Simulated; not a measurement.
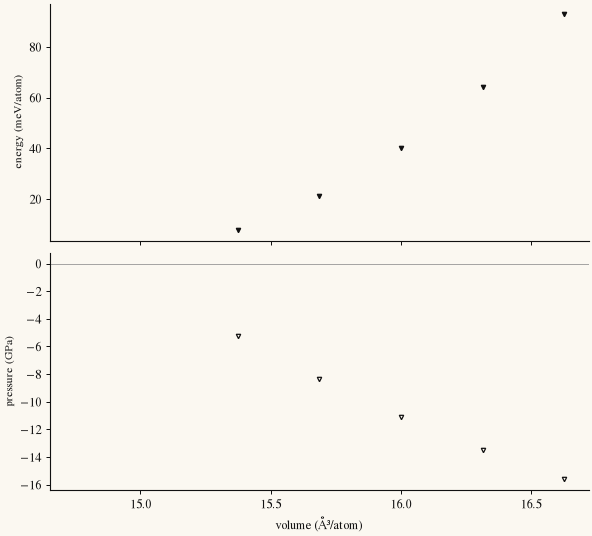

The figure shows the energy and pressure against volume for TiPd₂, space group I4/mmm (No. 139).

Cell as given: a = 4.962 Å, b = 4.962 Å, c = 4.962 Å, α = 141.46°, β = 141.46°, γ = 55.64°; 3 atoms.

Computed with an electronic-structure code: all-electron LAPW DFT, no spin polarisation; energies at scaled volumes of the given cell, shape and fractions fixed, counted from the fit's minimum, third-order Birch-Murnaghan fit. Level: PBEsol.

k mesh 11×11×11; occupations Fermi–Dirac; smearing width 0.05 eV; potentials all electron LAPW, scalar relativistic; program settings basis error eV/atom 0.001.

The points at volume 14.75 Å³/atom and 15.06 Å³/atom are left out of the plot. What values does the calculation give there?

| volume (Å³/atom) | energy (meV/atom) | pressure (GPa) |
| --- | --- | --- |
| 14.75 | 1.16 | 2.20 |
| 15.06 | 0.80 | −1.75 |

Keep in mind: shape and atomic fractions are frozen while scaling, which makes layered, chain and framework solids too stiff.

Time and hardware: the PBEsol equation of state behind this (3 atoms in its input) took 4.7 min on 2 threads of Arm Neoverse V2. The host was shared with other jobs. The program was a development build.
